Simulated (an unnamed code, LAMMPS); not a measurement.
# Glassy 83GeO2-8Al2O3-8SrO (mol %) (111 atoms): a short ab initio trajectory

Aim: follow glassy 83GeO2-8Al2O3-8SrO (mol %) (111 atoms) for a short time with forces from DFT, then look at structure and electrons in the last frame.

Program: the unnamed code. Level of theory: Kohn-Sham DFT, PBE, PAW (set soft_2), plane waves. Results are calculated unless marked as measured.

### Step 1. Set-up

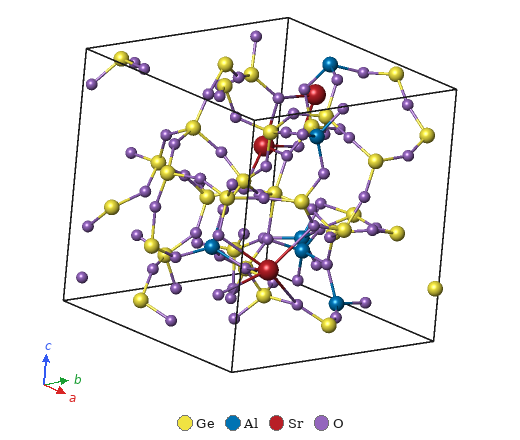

The starting structure, seen slightly off an axis (germanium yellow, aluminium blue, strontium red, oxygen purple). Bonds to atoms that aren't drawn are left out. Some periodic images of atoms are drawn too.

The cell holds 111 atoms: 30 Ge, 6 Al, 3 Sr and 72 O. Its edges and angles: a = 11.866 Å, b = 11.866 Å, c = 11.866 Å, α = 90.0°, β = 90.0°, γ = 90.0°. 111 atoms (30 Ge, 6 Al, 3 Sr, 72 O) placed at random at 3.7 g/cm³, melted at 4000 K for 10 ps at fixed volume with the Morse and Coulomb pair potential with partial charges (Pedone, Malavasi, Menziani, Cormack and Segre, J. Phys. Chem. B 110, 11780 (2006)). Quenched from 4000 K to 300 K at 10 K/ps and fixed volume, held 10 ps at zero pressure.

What the set-up can't give: The quench rate of 10 K/ps is many orders above laboratory rates, so the cell is likely richer in defects and strain than a real sample. The network of bonds at the start is that of the classical potential that made the cell, and needn't be the one that DFT or experiment would give. Only the Γ point is sampled, in a cell whose shortest periodic width is 12 Å.

### Step 2. Making the structure

A classical potential supplies the starting structure, since it reaches far longer times than DFT.

This step: classical MD, Morse and Coulomb pair potential with partial charges (Pedone, Malavasi, Menziani, Cormack and Segre, J. Phys. Chem. B 110, 11780 (2006)) (LAMMPS 22 Jul 2025 - Update 4).

File in.lmp:

```
# melt-quench of Ge30Al6Sr3O72
units metal
atom_style charge
boundary p p p
region box block 0 11.8965 0 11.8965 0 11.8965
create_box 4 box
mass 1 72.6300   # Ge
mass 2 26.9815   # Al
mass 3 87.6200   # Sr
mass 4 15.9990   # O
create_atoms 1 random 30 716685 NULL overlap 1.5 maxtry 2000
create_atoms 2 random 6 716692 NULL overlap 1.5 maxtry 2000
create_atoms 3 random 3 716699 NULL overlap 1.5 maxtry 2000
create_atoms 4 random 72 716706 NULL overlap 1.5 maxtry 2000
pair_style hybrid/overlay pedone 5.5 coul/long 8.0
pair_coeff * * coul/long
pair_coeff 1 4 pedone 0.158118 2.294230 2.261313 5   # Ge-O
pair_coeff 2 4 pedone 0.361581 1.900442 2.164818 0.9   # Al-O
pair_coeff 3 4 pedone 0.019623 1.886000 3.328330 3   # Sr-O
pair_coeff 4 4 pedone 0.042395 1.379316 3.618701 22   # O-O
set type 1 charge 2.4
set type 2 charge 1.8
set type 3 charge 1.2
set type 4 charge -1.2
kspace_style pppm 1.0e-4
neigh_modify delay 0 every 1 check yes
thermo_style custom step time temp pe press density
thermo_modify norm yes
timestep 0.002
thermo 100
min_style cg
minimize 1e-4 1e-4 200 2000
reset_timestep 0
velocity all create 4000 716686 mom yes dist gaussian
# [... 11 lines left out ...]
fix md all nvt temp 4000 300 0.2
run 185000 post no
unfix md
thermo 1666
fix md all npt temp 300 300 0.2 iso 0 0 2
run 5000 post no
unfix md
write_dump all custom glass.dump id type xs ys zs modify sort id
```

Run with:

```
$ lmp -in in.lmp -log none -nocite
```

Numbers of over 12 decimals in the logs are rounded to 6 here.

Log:

```text
LAMMPS (22 Jul 2025 - Update 4)
Created orthogonal box = (0 0 0) to (11.8965 11.8965 11.8965)
Created 30 atoms
Created 6 atoms
Created 3 atoms
Created 72 atoms
PPPM initialization ...
  G vector (1/distance) = 0.37428621
  grid = 12 12 12
  estimated relative force accuracy = 8.8609759e-05
   Step          Time           Temp          PotEng         Press         Density
         0   0              0             -1.9914326      489436.83      3.7039755
        94   0.188          0             -15.414391     -14200.001      3.7039755
Minimization stats:
  Stopping criterion = energy tolerance
  Energy initial, next-to-last, final =
     -1.99143261751815   -15.412920310082  -15.4143914083427
  Force two-norm initial, final = 301.82668 2.794953
  Iterations, force evaluations = 94 119
   Step          Time           Temp          PotEng         Press         Density
         0   0              4000          -15.414391      21881.018      3.7039755
       500   1              2075.4837     -15.234326      14901.047      3.7039755
      1000   2              1839.8798     -15.204482      9492.9584      3.7039755
   Step          Time           Temp          PotEng         Press         Density
      1000   2              1839.8798     -15.204482      9492.9584      3.7039755
      1666   3.332          4408.4419     -14.849555      26391.384      3.7039755
      2499   4.998          3585.2286     -14.939919      40525.975      3.7039755
      3332   6.664          3694.3155     -14.869114     -8176.634       3.7039755
      4165   8.33           4614.7553     -14.811003     -7376.466       3.7039755
      4998   9.996          4071.1779     -14.888394      42556.773      3.7039755
      5831   11.662         3880.972      -14.904121      22748.837      3.7039755
[... 1 line left out ...]
   Step          Time           Temp          PotEng         Press         Density
[... 12 lines left out ...]
   Step          Time           Temp          PotEng         Press         Density
[... 1 line left out ...]
    191590   383.18         281.21576     -15.573588     -10133.598      3.746298
    193256   386.512        255.27855     -15.574263      2641.7372      3.7642613
    194922   389.844        341.5712      -15.578204      3494.7523      3.7396003
    196000   392            276.14499     -15.576932      7001.997       3.7328916
```

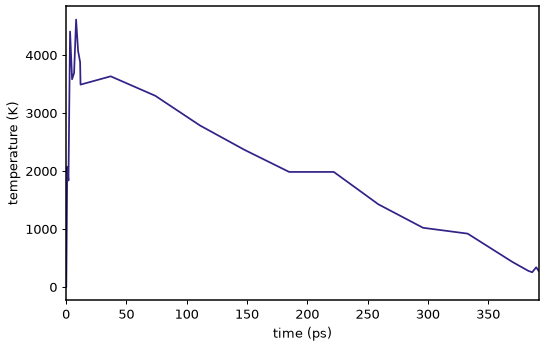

Temperature against time.

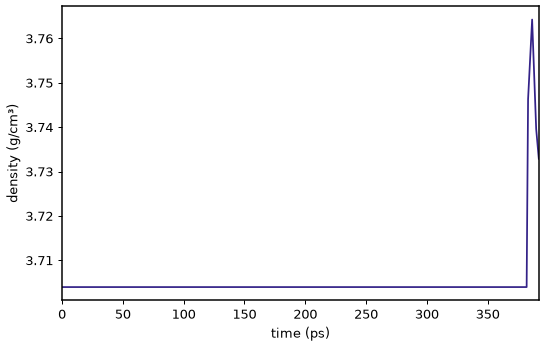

Density, plotted against time.

### Step 3. Dynamics started at 600 K

A Nosé–Hoover thermostat steers the temperature while disturbing the dynamics little. The time step is 1.0 fs.

File input.yaml:

```yaml
crystal:
  lattice:
    - [11.8657, 0.0, 0.0]
    - [0.0, 11.8657, 0.0]
    - [0.0, 0.0, 11.8657]
  atoms:
    - { symbol: Ge, position: [0.90803, 0.95387, 0.79632] }
    - { symbol: Ge, position: [0.45859, 0.49842, 0.1966] }
    - { symbol: Ge, position: [0.49212, 0.03427, 0.64225] }
    - { symbol: Ge, position: [0.18362, 0.67884, 0.86512] }
    - { symbol: Ge, position: [0.99534, 0.98788, 0.20902] }
    - { symbol: Ge, position: [0.66671, 0.37828, 0.8113] }
    - { symbol: Ge, position: [0.92193, 0.34288, 0.61257] }
    - { symbol: Ge, position: [0.47953, 0.99758, 0.35384] }
    - { symbol: Ge, position: [0.35063, 0.26569, 0.75236] }
    - { symbol: Ge, position: [0.29679, 0.44497, 0.96683] }
    - { symbol: Ge, position: [0.57054, 0.21167, 0.98836] }
    - { symbol: Ge, position: [0.18896, 0.0349, 0.41951] }
    - { symbol: Ge, position: [0.11555, 0.73415, 0.14417] }
    - { symbol: Ge, position: [0.18282, 0.32999, 0.19224] }
    - { symbol: Ge, position: [0.92128, 0.56843, 0.47227] }
    - { symbol: Ge, position: [0.69235, 0.39748, 0.16832] }
    - { symbol: Ge, position: [0.31399, 0.11346, 0.07623] }
    - { symbol: Ge, position: [0.93237, 0.68592, 0.73361] }
    - { symbol: Ge, position: [0.52833, 0.38587, 0.57734] }
    - { symbol: Ge, position: [0.76391, 0.97469, 0.36373] }
    - { symbol: Ge, position: [0.92078, 0.53666, 0.09778] }
    - { symbol: Ge, position: [0.43752, 0.62746, 0.47168] }
    - { symbol: Ge, position: [0.18697, 0.51072, 0.40113] }
    - { symbol: Ge, position: [0.45828, 0.76469, 0.72675] }
    - { symbol: Ge, position: [0.68522, 0.96618, 0.97438] }
    - { symbol: Ge, position: [0.16326, 0.27093, 0.55992] }
    - { symbol: Ge, position: [0.70669, 0.70655, 0.38372] }
    - { symbol: Ge, position: [0.6729, 0.64379, 0.8433] }
    - { symbol: Ge, position: [0.06331, 0.12465, 0.96218] }
    - { symbol: Ge, position: [0.76261, 0.10637, 0.61109] }
    - { symbol: Al, position: [0.50395, 0.7887, 0.98313] }
    - { symbol: Al, position: [0.32279, 0.88546, 0.23103] }
    - { symbol: Al, position: [0.72212, 0.73926, 0.10242] }
    - { symbol: Al, position: [0.52651, 0.2598, 0.33071] }
    - { symbol: Al, position: [0.50611, 0.73292, 0.25154] }
    - { symbol: Al, position: [0.94114, 0.37236, 0.87339] }
    - { symbol: Sr, position: [0.1902, 0.76955, 0.57292] }
    - { symbol: Sr, position: [0.87128, 0.25055, 0.3384] }
    - { symbol: Sr, position: [0.20443, 0.99117, 0.75341] }
    - { symbol: O, position: [0.47375, 0.12783, 0.29142] }
    - { symbol: O, position: [0.31858, 0.97531, 0.11255] }
    - { symbol: O, position: [0.5757, 0.27581, 0.85807] }
    - { symbol: O, position: [0.28868, 0.60156, 0.45166] }
    - { symbol: O, position: [0.45299, 0.85671, 0.30696] }
    - { symbol: O, position: [0.4176, 0.35893, 0.66361] }
    - { symbol: O, position: [0.72035, 0.88542, 0.08792] }
    - { symbol: O, position: [0.21082, 0.11443, 0.96544] }
    - { symbol: O, position: [0.25858, 0.20793, 0.17332] }
    - { symbol: O, position: [0.05507, 0.57931, 0.41104] }
    - { symbol: O, position: [0.64516, 0.70781, 0.9725] }
    - { symbol: O, position: [0.7935, 0.9427, 0.88671] }
    - { symbol: O, position: [0.46554, 0.01051, 0.50359] }
    - { symbol: O, position: [0.2335, 0.77208, 0.21932] }
    - { symbol: O, position: [0.93587, 0.64276, 0.59859] }
    - { symbol: O, position: [0.56954, 0.70406, 0.43838] }
    - { symbol: O, position: [0.78194, 0.83339, 0.39976] }
    - { symbol: O, position: [0.97161, 0.39778, 0.73142] }
    - { symbol: O, position: [0.54751, 0.28033, 0.48262] }
    - { symbol: O, position: [0.63922, 0.50948, 0.86155] }
    - { symbol: O, position: [0.78415, 0.06107, 0.47478] }
    - { symbol: O, position: [0.83168, 0.44678, 0.16572] }
    - { symbol: O, position: [0.33464, 0.34022, 0.87246] }
    - { symbol: O, position: [0.08443, 0.01506, 0.31652] }
    - { symbol: O, position: [0.62712, 0.98622, 0.34472] }
    - { symbol: O, position: [0.003, 0.24558, 0.91435] }
    - { symbol: O, position: [0.66704, 0.10603, 0.98795] }
    - { symbol: O, position: [0.44209, 0.16226, 0.02627] }
    - { symbol: O, position: [0.41472, 0.69284, 0.6076] }
    - { symbol: O, position: [0.94707, 0.8338, 0.7416] }
    - { symbol: O, position: [0.65873, 0.72862, 0.24186] }
    - { symbol: O, position: [0.17488, 0.39818, 0.4974] }
    - { symbol: O, position: [0.03611, 0.61292, 0.16419] }
    - { symbol: O, position: [0.16613, 0.96375, 0.54064] }
    - { symbol: O, position: [0.01462, 0.07043, 0.08736] }
    - { symbol: O, position: [0.40468, 0.131, 0.72026] }
    - { symbol: O, position: [0.95596, 0.47814, 0.97492] }
    - { symbol: O, position: [0.21867, 0.16967, 0.47402] }
    - { symbol: O, position: [0.86212, 0.01941, 0.26642] }
    [... 27 atom lines left out ...]
    - { symbol: O, position: [0.44796, 0.3721, 0.25971] }
    - { symbol: O, position: [0.13961, 0.724, 0.99862] }
    - { symbol: O, position: [0.81106, 0.24833, 0.60688] }
    - { symbol: O, position: [0.60405, 0.51487, 0.18143] }
    - { symbol: O, position: [0.79434, 0.34411, 0.85123] }
    - { symbol: O, position: [0.46096, 0.90434, 0.70054] }
kpoints:
  mp_grid: { grid: [1, 1, 1] }
hamiltonian:
  xc: pbe
scf:
  occupations: { method: fixed }
output:
  forces: true
md:
  timestep: 1.0
  n_steps: 91
  ensemble: nvt_nose_hoover
  temperature: 600
  initial_velocities: maxwell_boltzmann
  seed: 2067
```

Run with:

```
$ dft run input.yaml --threads 4 --pin off --max-ram 8192MiB --backend cpu --events-out ev --progress --plain --runs-dir out
```

Log:

```text
Warning: md: disabling space-group detection — thermal motion breaks the input geometry's symmetry, so no spatial operation reduces the k-mesh or symmetrises the density; time reversal is kept, so that k and −k are solved as one point where they differ and the mesh holds both, and exact exchange and, on two spinor components, a DFT+U term hold to it where the run has them: [...]
Engine: dft, aarch64-unknown-linux-gnu
Pseudopotentials: kind: paw
Pseudopotential: Ge, paw, valence charge 14, recommended cutoff 420 eV (normal), Ge.paw
Pseudopotential: Al, paw, valence charge 3, recommended cutoff 420 eV (normal), Al.paw
Pseudopotential: Sr, paw, valence charge 10, recommended cutoff 420 eV (normal), Sr.paw
Pseudopotential: O, paw, valence charge 6, recommended cutoff 420 eV (normal), O.paw
[... 5 lines on functional and potentials left out ...]
Crystal: 111 atoms, lattice volume = 1670.629 Å³
Basis set: ecut = 420 eV, 32675 PW (Γ), exchange–correlation on 160×160×160 points (8 copies of the dense FFT grid, shifted against one another)
Bands: 561, of which v1, the nominal top of the filled ones, is band 450 counted from 1 (449 counted from 0)
Symmetry: 1 space group operations
k-points: 1
[... 9 lines on functional and potentials left out ...]
Initial density: superposition of atomic densities (neutral atoms: chi_scale 0, normalization atom), corrected by the library's trained network
Initial wavefunctions: pseudopotential atomic-orbital guess
Functional: x = pbe(κ = 0.804, μ = 0.219515), c = pbe(β = 0.066725)
SCF iter   1: F=—  HF=-183569.696760 eV  |F-HF|=—  |Δ(HF+E_count)|=         —  Δρ=2.69e-3  dr2=1.59e-1  ethr=1.77e-3  ⟨swp⟩=4.0  Hψ=1963  notcnv=0  defer=109
preconditioner: auto → Resta (q_TF=auto, 2.461 Å⁻¹)  ε∞=2.8  [insulator: Δε(μ)=1.457 eV  Ē_g=20.331 eV  n_scr=436 (ndim 8)  ℏωp=27.2 eV  f_vac=0.225  ε∞_Penn≈2.8]
SCF iter   2: F=—  HF=-183569.691628 eV  |F-HF|=—  |Δ(HF+E_count)|=   5.13e-3  Δρ=1.49e-3  dr2=3.68e-2  ethr=1.76e-5  ⟨swp⟩=3.0  Hψ=821  notcnv=0  defer=109
SCF iter   3: F=—  HF=-183569.692806 eV  |F-HF|=—  |Δ(HF+E_count)|=   1.18e-3  Δρ=8.11e-4  dr2=1.22e-2  ethr=4.09e-6  ⟨swp⟩=2.0  Hψ=905  notcnv=0  defer=109
SCF iter   4: F=—  HF=-183569.691327 eV  |F-HF|=—  |Δ(HF+E_count)|=   1.48e-3  Δρ=2.23e-4  dr2=9.33e-4  ethr=1.36e-6  ⟨swp⟩=2.0  Hψ=709  notcnv=0  defer=109
SCF iter   5: F=—  HF=-183569.691430 eV  |F-HF|=—  |Δ(HF+E_count)|=   1.03e-4  Δρ=1.40e-4  dr2=3.07e-4  ethr=1.04e-7  ⟨swp⟩=3.0  Hψ=904  notcnv=0  defer=109
SCF iter   6: F=—  HF=-183569.691444 eV  |F-HF|=—  |Δ(HF+E_count)|=   1.46e-5  Δρ=4.04e-5  dr2=2.70e-5  ethr=3.42e-8  ⟨swp⟩=3.0  Hψ=767  notcnv=0  defer=107
SCF iter   7: F=—  HF=-183569.691485 eV  |F-HF|=—  |Δ(HF+E_count)|=   4.10e-5  Δρ=1.80e-5  dr2=4.67e-6  ethr=3.00e-9  ⟨swp⟩=3.0  Hψ=1012  notcnv=0  defer=106
SCF iter   8: F=—  HF=-183569.691489 eV  |F-HF|=—  |Δ(HF+E_count)|=   3.13e-6  Δρ=6.79e-6  dr2=7.10e-7  ethr=5.19e-10  ⟨swp⟩=2.0  Hψ=731  notcnv=0  defer=106
SCF iter   9: F=—  HF=-183569.691489 eV  |F-HF|=—  |Δ(HF+E_count)|=   3.77e-7  Δρ=2.61e-6  dr2=1.07e-7  ethr=7.89e-11  ⟨swp⟩=2.0  Hψ=903  notcnv=0  defer=106
SCF iter  10: F=-183569.691489 eV  HF=-183569.691489 eV  |F-HF|=1.15e-8  |Δ(HF+E_count)|=   4.85e-8  Δρ=1.12e-6  dr2=1.98e-8  ethr=1.11e-11  ⟨swp⟩=4.0  Hψ=1620  notcnv=0
SCF 1 converged in 10 iterations: F = -183569.691489 eV  dr2 = 1.98e-8
[... from here on, the SCF cycles and remarks between the steps are left out, and one step in 2 is shown ...]
md step     0: t =     0.00 fs  T =   600.0 K  F+E_penalty+E_count = -183569.69148902 eV  E_kin = 8.531160 eV  conserved = -183561.16032909 eV  (10 SCF iters)
md step     1: t =     1.00 fs  T =   591.8 K  F+E_penalty+E_count = -183569.57432618 eV  E_kin = 8.414488 eV  conserved = -183561.15984072 eV  (8 SCF iters)
md step     3: t =     3.00 fs  T =   585.3 K  F+E_penalty+E_count = -183569.48067742 eV  E_kin = 8.322471 eV  conserved = -183561.15829450 eV  (8 SCF iters)
md step     5: t =     5.00 fs  T =   598.0 K  F+E_penalty+E_count = -183569.65894406 eV  E_kin = 8.502484 eV  conserved = -183561.15677830 eV  (4 SCF iters)
md step     7: t =     7.00 fs  T =   636.0 K  F+E_penalty+E_count = -183570.19864887 eV  E_kin = 9.042626 eV  conserved = -183561.15657564 eV  (4 SCF iters)
md step     9: t =     9.00 fs  T =   699.5 K  F+E_penalty+E_count = -183571.10460291 eV  E_kin = 9.946446 eV  conserved = -183561.15847193 eV  (3 SCF iters)
md step    11: t =    11.00 fs  T =   779.8 K  F+E_penalty+E_count = -183572.25102651 eV  E_kin = 11.087568 eV  conserved = -183561.16207922 eV  (4 SCF iters)
md step    13: t =    13.00 fs  T =   860.3 K  F+E_penalty+E_count = -183573.40452951 eV  E_kin = 12.232327 eV  conserved = -183561.16612802 eV  (4 SCF iters)
md step    15: t =    15.00 fs  T =   922.6 K  F+E_penalty+E_count = -183574.30280895 eV  E_kin = 13.118160 eV  conserved = -183561.16906925 eV  (4 SCF iters)
md step    17: t =    17.00 fs  T =   953.0 K  F+E_penalty+E_count = -183574.75196208 eV  E_kin = 13.550955 eV  conserved = -183561.16970384 eV  (4 SCF iters)
md step    19: t =    19.00 fs  T =   948.0 K  F+E_penalty+E_count = -183574.70023410 eV  E_kin = 13.478785 eV  conserved = -183561.16785816 eV  (4 SCF iters)
md step    21: t =    21.00 fs  T =   914.5 K  F+E_penalty+E_count = -183574.24866072 eV  E_kin = 13.002488 eV  conserved = -183561.16458791 eV  (4 SCF iters)
md step    23: t =    23.00 fs  T =   865.9 K  F+E_penalty+E_count = -183573.58733314 eV  E_kin = 12.312063 eV  conserved = -183561.16156768 eV  (4 SCF iters)
md step    25: t =    25.00 fs  T =   814.9 K  F+E_penalty+E_count = -183572.89546600 eV  E_kin = 11.587164 eV  conserved = -183561.15995575 eV  (4 SCF iters)
[...]
md step    83: t =    83.00 fs  T =   729.7 K  F+E_penalty+E_count = -183572.99877737 eV  E_kin = 10.375375 eV  conserved = -183561.16662273 eV  (4 SCF iters)
md step    85: t =    85.00 fs  T =   707.4 K  F+E_penalty+E_count = -183572.73432131 eV  E_kin = 10.058400 eV  conserved = -183561.16506335 eV  (3 SCF iters)
md step    87: t =    87.00 fs  T =   674.2 K  F+E_penalty+E_count = -183572.31053530 eV  E_kin = 9.585877 eV  conserved = -183561.16254538 eV  (3 SCF iters)
md step    89: t =    89.00 fs  T =   640.8 K  F+E_penalty+E_count = -183571.88138244 eV  E_kin = 9.111166 eV  conserved = -183561.16049165 eV  (3 SCF iters)
md step    91: t =    91.00 fs  T =   616.2 K  F+E_penalty+E_count = -183571.57556272 eV  E_kin = 8.762098 eV  conserved = -183561.15975033 eV  (9 SCF iters)
SCF converged after 9 iterations
Free energy (F): -183571.575563 eV
Harris-Foulkes:  -183571.575563 eV  (|F-HF|=1.07e-8)
Internal energy: -183571.575563 eV  (E = F + TS)
E sigma→0 (E₀):  -183571.575563 eV
Fermi energy:    4.535221 eV
--- Per-component energies (eV) ---
  E_band       = -8143.275819
  E_kinetic    = 16828.185801
  E_local      = -126482.224524  (includes V_loc(G=0)·N_el)
  E_nonlocal   = 16889.324733
  E_hartree    = 53176.348411
  E_xc         = -8278.591547
  E_vxc        = -9305.883221  (∫ρ·V_xc dr)
  E_paw        = -83070.125388  (= ΣΔE_a)
  E_vpaw       = -12425.558912  (= ΣTr[D̂ρ^β])
  E_aug_tail   = 0.185228  (compensation charges beyond the density's cutoff)
  E_ewald      = -52634.678278
  E_smearing   = -0.000000  (= −TS)
  E_closure    = -0.000000  (closes the sum)
  Σ components = -183571.575563   (vs F -183571.575563, Δ=0.00e0)
--- Forces (eV/Å), atoms counted from 1 ---
  atom   1  Ge     1.52853144     1.80260883    -0.60783636
  atom   2  Ge     1.04072251    -1.38887084     2.13827351
  atom   3  Ge     0.03443280     1.43208384    -3.44378326
  atom   4  Ge    -0.06526982    -0.07679688    -0.68060902
  atom   5  Ge    -0.47163755     3.36273314     1.34525966
  atom   6  Ge     1.34820120     0.81693032     1.73349365
  atom   7  Ge    -0.52962148    -0.33444541    -2.93505921
  atom   8  Ge    -0.18681797     4.19931907     1.42581494
  atom   9  Ge    -0.43672429    -3.21891170    -0.12616127
  atom  10  Ge     0.29459205     1.76623021     1.89783813
  atom  11  Ge    -1.92272414     1.09841292     1.10651918
  atom  12  Ge     0.49825653     1.00931547    -2.38439570
  atom  13  Ge    -0.16357081    -1.23214231     0.28048872
  atom  14  Ge    -1.87547419    -0.81497132     1.39316942
[...]
atom 110  O     -2.42002199    -0.60397571    -0.32255777
  atom 111  O     -1.13461492    -0.52751274     0.39619893
  max |Σ_I F_I| component: 7.49e-5 eV/Å
--- MD trajectory: 91 steps, t = 0.0 → 91.0 fs ---
  final state: T = 616.2 K   F+E_penalty+E_count = -183571.57556272 eV   E_kin = 8.762098 eV
  conserved energy: peak-to-peak 1.328e-2 eV (1.196e-4 eV/atom) over 91.0 fs
```

Run time: 27 min. Hardware: 4 threads of Arm Neoverse V1, shared host; peak memory 2.7 GiB; 1.8 h of CPU time.

In the SCF lines HF is the Harris–Foulkes energy and dr2 the Hartree energy of the density residual, in eV; the loop may stop once dr2 is under the threshold and the program's other checks hold. Hψ counts applications of the Hamiltonian.

The program notes that it switched symmetry off.

[end of part 1 of 3]

[Logs are printed without paths, hosts, clocks, repeated set-up lines and the standing remarks that a program may print on its own settings, such as how far it seeks lower states.]

[Hosts, paths, dates, database ids (printed as entryN), source tags and the programs' standing remarks are cut or masked in the printed files.]
